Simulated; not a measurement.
Run report: TaN, field-gradient calculation

TaN (P-6m2, 2 atoms in the cell), computed with DFT, PBE, PAW with the program's default frozen-core files, scalar-relativistic, no spin polarisation.

The structure derives from an entry of the Crystallography Open Database. It belongs to a series of runs on one base structure; here: zz strain of -1 %, PAW files. Figures and captions count atoms from 1; the log counts them from 0 in places.

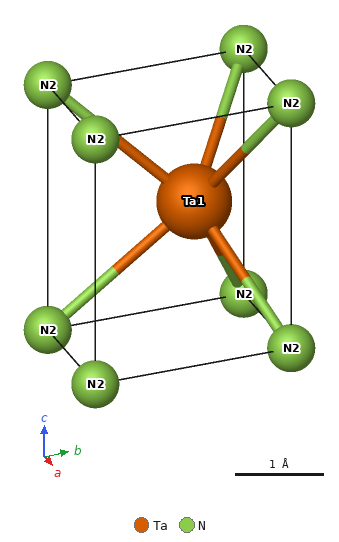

**Figure 1.** The structure (ball-and-stick view of the cell of the calculation, seen slightly off an axis; atoms are numbered from 1 in the order of the input).

**Input file**
```yaml
crystal:
  lattice:
    - [2.9379988584, 0.0, 0.0]
    - [-1.4689994292, 2.5443816477, 0.0]
    - [0.0, 0.0, 2.85417]
  atoms:
    - { symbol: Ta, position: [0.3333333333, 0.6666666667, 0.5] }
    - { symbol: "N", position: [0.0, 0.0, 0.0] }
kpoints:
  mp_grid: { grid: [12, 12, 10] }
scf:
  occupations: { method: fermi_dirac, width: 0.02 }
hamiltonian:
  xc: pbe
  pseudopotentials: { kind: paw }
output:
  forces: true
  stress: true
  eigenvalues: true
  efg: { contact_densities: true }
```

Machine: 1 thread of Intel Xeon (Sapphire Rapids), 64 GiB of memory available, shared host.

Command:
```bash
dft run input.yaml --threads 1 --pin off --max-ram 3072MiB --backend cpu --events-out ev --progress --plain --runs-dir out
```

**Log**
```
Ta: output.efg is read without spin–orbit coupling, which moves field gradients at and beside such atoms by some per cent and up to a factor of two; PAW files take it under magnetization.noncollinear and magnetization.spin_orbit
Engine: dft, x86_64-unknown-linux-gnu
Pseudopotentials: kind: paw
Pseudopotential: Ta, paw, valence charge 13, recommended cutoff 420 eV (normal), Ta.paw
Pseudopotential: N, paw, valence charge 5, recommended cutoff 420 eV (normal), N.paw
Functional definition: PBE
  parameter kappa = 0.804
  parameter beta = 0.06672455060314922
  exchange = pbe_x(kappa = kappa, mu = beta*pi^2/3)
  correlation = pbe_c(beta = beta)
Crystal: 2 atoms, lattice volume = 21.336 Å³
Basis set: ecut = 420 eV, 405 PW (Γ), exchange–correlation on 40×40×40 points (8 copies of the dense FFT grid, shifted against one another)
Bands: 13, of which v1, the nominal top of the filled ones, is band 9 counted from 1 (8 counted from 0)
Symmetry: 12 space group operations
Space group: P-6m2 (ITA 187), of the structure as read, at distance tolerance 2.8e-5 Å
k-points: 114 of 1440 (time reversal used)
Non-local potential: Ta, projectors of the file, l = 0: 3, l = 1: 2, l = 2: 2, l = 3: 1
Non-local potential: N, projectors of the file, l = 0: 2, l = 1: 2, l = 2: 1
PAW form: soft (Blöchl's): semilocal exchange-correlation on the pseudo side does not see the compensation charge
PAW one-centre angular grid: Ta, 590 points (default); XC on 64 Gauss nodes
PAW one-centre angular grid: N, 110 points (default); XC on 64 Gauss nodes
Initial density: superposition of atomic densities (neutral atoms: chi_scale 0, normalization atom), corrected by the library's trained network
Initial wavefunctions: pseudopotential atomic-orbital guess
Functional: x = pbe(κ = 0.804, μ = 0.2195149727645171), c = pbe(β = 0.06672455060314922)
SCF iter   1: F=—  HF=-10318.510781 eV  |F-HF|=—  |Δ(HF+E_count)|=         —  Δρ=8.15e-3  dr2=6.82e-3  ethr=1.77e-3  ⟨swp⟩=6.1  Hψ=7699  notcnv=0
preconditioner: auto → none  [insulator: Δε(μ)=0.105 eV  Ē_g=11.148 eV  σ=0.020 eV  W_gap=0.60  n_scr=8 (ndim 8)  ℏωp=25.4 eV  f_vac=0.000  D(μ)=0.05/eV (n_scr^D=0)  ε∞_Penn≈6.2]
SCF iter   2: F=—  HF=-10318.511881 eV  |F-HF|=—  |Δ(HF+E_count)|=   1.10e-3  Δρ=3.99e-3  dr2=1.40e-3  ethr=3.79e-5  ⟨swp⟩=2.1  Hψ=3110  notcnv=0
SCF iter   3: F=—  HF=-10318.512395 eV  |F-HF|=—  |Δ(HF+E_count)|=   5.14e-4  Δρ=3.00e-4  dr2=9.83e-6  ethr=7.80e-6  ⟨swp⟩=2.5  Hψ=2584  notcnv=0
SCF iter   4: F=—  HF=-10318.512408 eV  |F-HF|=—  |Δ(HF+E_count)|=   1.33e-5  Δρ=6.83e-5  dr2=3.29e-7  ethr=5.46e-8  ⟨swp⟩=2.0  Hψ=2503  notcnv=0
iter 5 did not close the SCF: its close was put off for the readings that it lacked (scf_convergence_deferred on its scf_iter line)
SCF iter   5: F=-10318.512408 eV  HF=-10318.512408 eV  |F-HF|=4.18e-8  |Δ(HF+E_count)|=   3.25e-7  Δρ=2.47e-5  dr2=4.48e-8  ethr=1.83e-9  ⟨swp⟩=2.1  Hψ=1939  notcnv=0
SCF iter   6: F=-10318.512408 eV  HF=-10318.512408 eV  |F-HF|=1.50e-9  |Δ(HF+E_count)|=   4.89e-8  Δρ=6.22e-6  dr2=3.37e-9  ethr=2.49e-10  ⟨swp⟩=2.2  Hψ=4980  notcnv=0
SCF 1 converged in 6 iterations: F = -10318.512408 eV  dr2 = 3.37e-9
  greatest PAW one-centre occupation: 0.999 electrons in one spin orbital (limit 2), on the Ta atom at site 0 (counted from 0), in its partial waves of l = 0
```

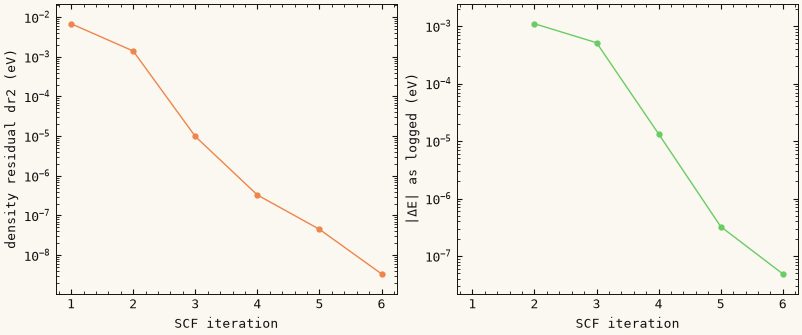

**Figure 2.** Convergence of the self-consistent field: density residual dr2 and size of the energy change against the SCF iteration. The residual falls at every step.

```
SCF converged after 6 iterations
Free energy (F): -10318.512408 eV
Harris-Foulkes:  -10318.512408 eV  (|F-HF|=1.50e-9)
Internal energy: -10318.512342 eV  (E = F + TS)
E sigma→0 (E₀):  -10318.512375 eV
Entropy (-TS):   -0.000066 eV (-0.033 meV/atom)
Fermi energy:    20.566263 eV
--- Per-component energies (eV) ---
  E_band       = -48.188952
  E_kinetic    = 500.732623
  E_local      = -597.409912  (includes V_loc(G=0)·N_el)
  E_nonlocal   = 59.947542
  E_hartree    = 202.206089
  E_xc         = -280.379146
  E_vxc        = -282.940448  (∫ρ·V_xc dr)
  E_paw        = -8524.432793  (= ΣΔE_a)
  E_vpaw       = -132.930287  (= ΣTr[D̂ρ^β])
  E_aug_tail   = 0.000190  (compensation charges beyond the density's cutoff)
  E_ewald      = -1679.176935
  E_smearing   = -0.000066  (= −TS)
  E_closure    = 0.000000  (closes the sum)
  Σ components = -10318.512408   (vs F -10318.512408, Δ=0.00e0)
--- Forces (eV/Å), atoms counted from 1 ---
  atom   1  Ta    -0.00000000     0.00000000     0.00000000
  atom   2  N      0.00000000     0.00000000     0.00000000
  max |Σ_I F_I| component: 5.55e-17 eV/Å
--- Stress (GPa, compression-positive) ---
        5.954948       0.000000       0.000000
        0.000000       5.954948       0.000000
        0.000000       0.000000      14.083055
  P = ⅓ Tr σ = 8.6643 GPa (86.643 kbar)
--- PAW observables at the nuclei: V_zz in 10²¹ V/m², potentials from the cell's mean, atoms counted from 1 ---
  atom   1  Ta V_zz =    +4.428598   η = 0.0000   by run symmetry: allowed
            electrostatic potential = -14501.491881 V   contact ρ = 8154447.187823 e/Å³
  atom   2  N  V_zz =    -0.091461   η = 0.0000   by run symmetry: allowed
            electrostatic potential = -529.730437 V   contact ρ = 1414.010977 e/Å³
--- Band table (eV; the first three rows and the last of 114) ---
  k-point 0: bands = ["-47.9400", "-14.2624", "-14.0362", "-14.0362", "2.6218", "15.7750", "15.7750", "16.2474", "17.5813", "22.6605", "24.1519", "24.1519", "24.5697"]
  k-point 1: bands = ["-47.9346", "-14.3664", "-14.0277", "-14.0277", "2.8329", "15.5481", "15.8587", "15.8587", "18.1625", "23.0188", "23.0188", "23.0240", "25.3161"]
  k-point 2: bands = ["-47.9202", "-14.6304", "-14.0054", "-14.0054", "3.4105", "14.2033", "16.0805", "16.0805", "19.4051", "21.7748", "21.7748", "23.9042", "25.4316"]
  k-point 113: bands = ["-47.7987", "-14.9670", "-14.6467", "-14.5748", "4.6501", "12.1365", "13.8407", "16.5681", "20.1367", "24.9708", "25.5888", "27.3250", "28.1416"]
```

**Summary**

- outcome: converged
- space group (tolerance 0.01 Å): P-6m2 (187)
- electrons treated: 18
- free energy: −10318.5124 eV
- Fermi energy: 20.566 eV
- pressure: 8.66 GPa
- field gradient V_zz (10²¹ V/m²): Ta 4.43, N −0.0915
- largest force (length of the vector): under 0.001 eV/Å
- wall time: 3.6 s
- peak memory: 0.41 GiB

**Notes**

Warnings of the run: the field gradients leave out spin–orbit coupling. Spin–orbit coupling is left out, which matters for Ta.
